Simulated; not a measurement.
# Which axis? Three views of TiPd₂

TiPd₂ in the orthorhombic space group Immm, a = 2.987 Å, b = 3.495 Å and c = 8.521 Å. This is the relaxed structure, by PBEsol.

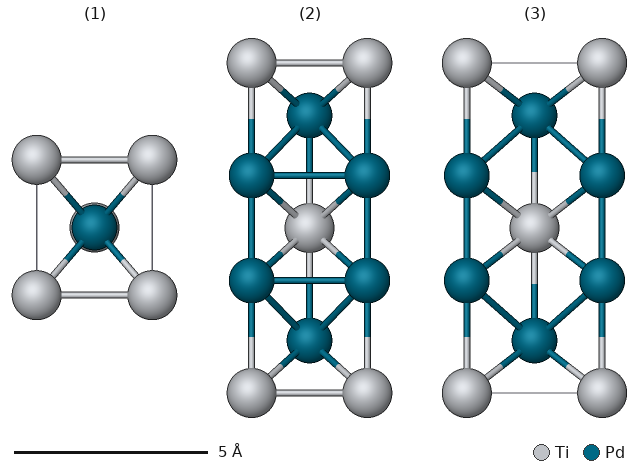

## Questions

1. Panel (1) looks down which axis?
2. Panel (2) looks down which axis?
3. Panel (3) looks down which axis?

## Answers

1. Down c: its outline is spanned by a and b (2.99 by 3.49 Å), which the scale bar confirms.
2. Down b: its outline is spanned by a and c (2.99 by 8.52 Å), which the scale bar confirms.
3. Down a: its outline is spanned by b and c (3.49 by 8.52 Å), which the scale bar confirms.

Atoms that lie behind one another merge in such a view: the 19 balls drawn show at 11 places down a, 11 places down b and 5 places down c.

Whether TiPd₂ takes this structure at room conditions isn't tested here.

Cost of the run (cell relaxation, PBEsol, TiPd2, 3 atoms, k-mesh 17×17×17, cutoff 420 eV): 98 s of wall time on 4 threads of Arm Neoverse V2, shared host.
